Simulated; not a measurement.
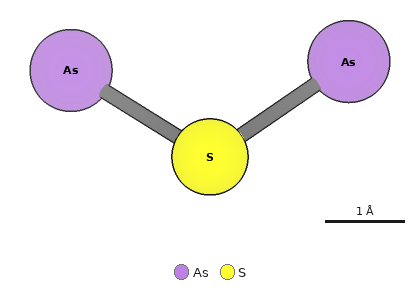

*The input geometry (ball-and-stick view, seen at a tilt).*

Bond lengths as drawn: As–S 2.21 Å.

# Single-point calculation of As2S

The run: single-point calculation of As2S, multiplicity 5. Method and program: UHF/STO-3G.

The geometry comes from this level: PBE0-D4/def2-TZVP.

**Input file**
```yaml
crystal:
  periodic: [false, false, false]
  atoms:
    - {symbol: As, position_ang: [-1.521549, 0.998082, 0.084426]}
    - {symbol: As, position_ang: [1.772719, -0.254657, 0.333269]}
    - {symbol: S, position_ang: [-0.251170, -0.743425, -0.417694]}
basis:
  gaussian: {orbitals: STO-3G}
magnetization: {spin_polarized: true, initial_magnetization: 4}
hamiltonian: {xc: hf}
scf: {omitted_lower_state_checks: [starts]}
output: {orbitals: {seedname: orbitals}}
```

Run on 4 threads of Arm Neoverse N1, 23 GiB of memory available, shared host.

Run as:
```bash
dft run in.yaml --threads 4 --pin off --events-out ev --progress --plain --max-ram 3916MiB
```

**Log**
```
Functional definition: HF
  name "HF"
  cite "Fock, Z. Phys. 61, 126 (1930) doi:10.1007/BF01340294"
  parent pbe
  exchange = exact_x
  correlation = 0
these checks for a lower state are left out or cut short: starts
441 factors; integrals over basis functions are off by at most 2.3e-5 eV
mean field evaluation 1: about -130933.4963 eV, gradient 6.5e0 eV
mean field evaluation 2: about -130933.5284 eV, gradient 6.5e0 eV
mean field evaluation 4: about -130934.4731 eV, gradient 2.0e0 eV
mean field evaluation 8: about -130934.6629 eV, gradient 1.4e-3 eV
mean field -130934.66210093 eV, -4811.7600815077 hartree, gradient 1.3e-5 eV, S^2 6.044041; 0 other end points of the search recorded, 0 dependent functions left out
reference -130934.66210093 eV, -4811.7600815077 hartree; 43, 39 occupied and 2, 6 virtual orbitals, 441 factors
Total energy: -130934.66210093 eV, -4811.7600815077 hartree
Checks for a lower state left out: starts
```

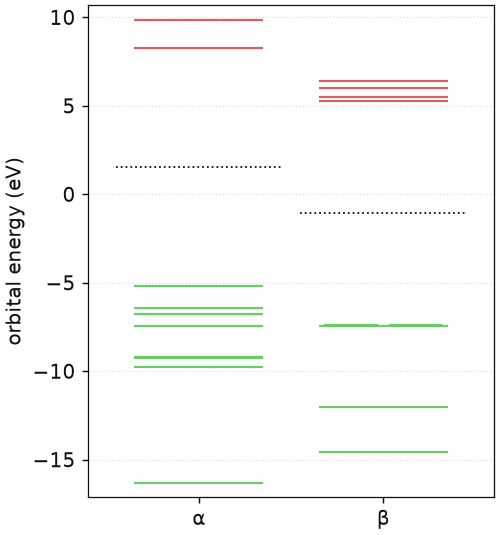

*Orbital energies near the frontier for α and β spins; the dotted line parts filled from empty levels, and levels within 0.02 eV of each other stand side by side.*

α: highest filled −5.20 eV, lowest empty 8.27 eV, 13.47 eV apart; β: highest filled −7.39 eV, lowest empty 5.30 eV, 12.69 eV apart.

**Results in brief**

| quantity | value |
| --- | --- |
| outcome | converged |
| total energy | −130934.6621 eV |
| ⟨S²⟩ | 6.044 |
| SCF solution under orbital rotations | stable |
| HOMO (either spin) | −5.20 eV |
| LUMO (either spin) | 5.30 eV |
| peak memory | 0.13 GiB |

Time and hardware: the run behind this (3 atoms in its input) took 0.3 s of wall time on 4 threads of Arm Neoverse N1. The machine was shared, and the program was a development build.
